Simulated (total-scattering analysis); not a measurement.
# Who sits next to whom in aqueous CoI₂, 3.0 mol/kg?

948 atoms of aqueous CoI₂, 3.0 mol/kg at 300 K were simulated by classical molecular dynamics, divalent ions of Li, Roberts, Chakravorty and Merz (J. Chem. Theory Comput. 9, 2733 (2013)); Joung-Cheatham ions (J. Phys. Chem. B 112, 9020 (2008)); SPC/E water (Berendsen, Grigera and Straatsma, J. Phys. Chem. 91, 6269 (1987)). The density is 1.59 g/cm³. All curves are averages over 12.5 ps.

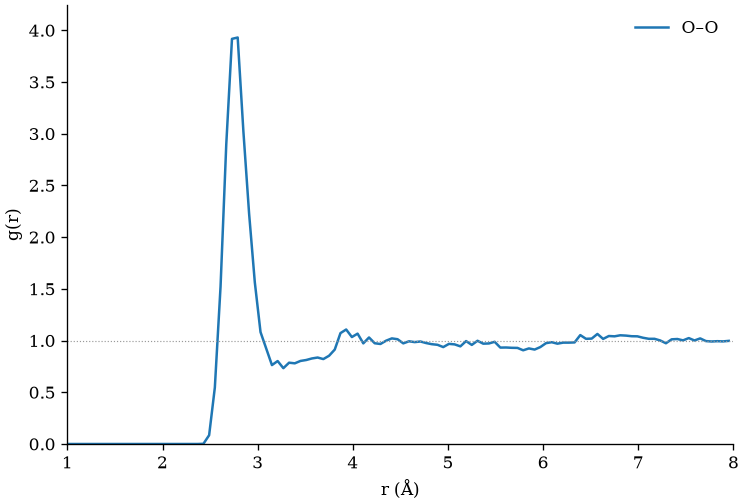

The O–O curve has its first peak at 2.76 Å and its first minimum at 3.30 Å. Counting up to there gives 4.03 O atoms around each O. g(r) doesn't fall to zero there (it stays at 0.77), so the count depends somewhat on where the shell is taken to end. At larger r the curves settle towards 1, since the order is only local. All other kinds of pairs, those with hydrogen among them, are left out.

The run (LAMMPS, dynamics of 21800 steps in all, Co4H150I8O75, 948 atoms) took 64 s on 1 thread of Arm Neoverse V2, shared host.
